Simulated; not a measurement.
# CaF₂: infrared and Raman lines

Fluorite (CaF₂), cubic, space group Fm3̄m (No. 225), with a = 5.326 Å. The modes were computed with LDA by linear response (a plane-wave cutoff of 420 eV and 8 × 8 × 8 k-points), at the computed lattice constants. Each line is drawn with a width of 8 cm⁻¹, chosen for the plot; the lines are those of transverse modes, and the longitudinal ones of polar modes lie higher.

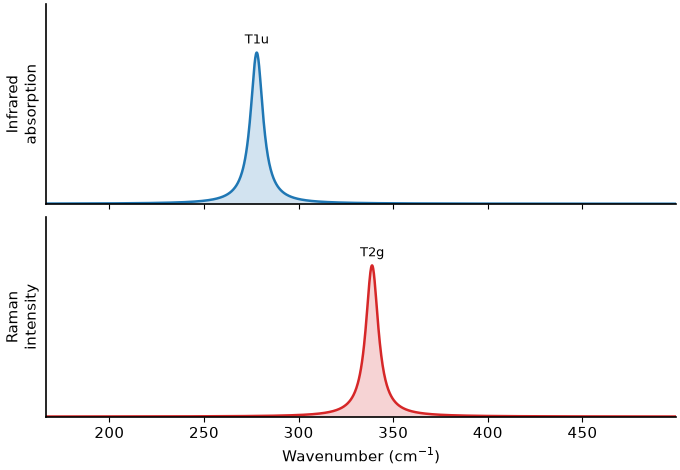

Of the 9 modes at the zone centre three are acoustic. The other 6 lie at two frequencies. Only the T1u mode at 277.9 cm⁻¹ shows in the infrared spectrum. Only the T2g mode at 338.8 cm⁻¹ shows in the Raman spectrum. No mode appears in both spectra, as must be in a crystal with inversion symmetry. The vibrations raise the dielectric constant from 2.37 (electrons alone) to 7.27. By the Lyddane–Sachs–Teller relation the longitudinal partner of the single infrared mode then lies at 487 cm⁻¹.

| frequency (cm⁻¹) | modes | symmetry | infrared (strongest = 100) | Raman (strongest = 100) |
| --- | --- | --- | --- | --- |
| 277.9 | 3 | T1u | 100 | 0 |
| 338.8 | 3 | T2g | 0 | 100 |

Cost of the run (DFPT phonons and Raman tensors, LDA, CaF2, 3 atoms, k-mesh 8×8×8, cutoff 420 eV): 66 s of wall time on 4 threads of Arm Neoverse V1, shared host.
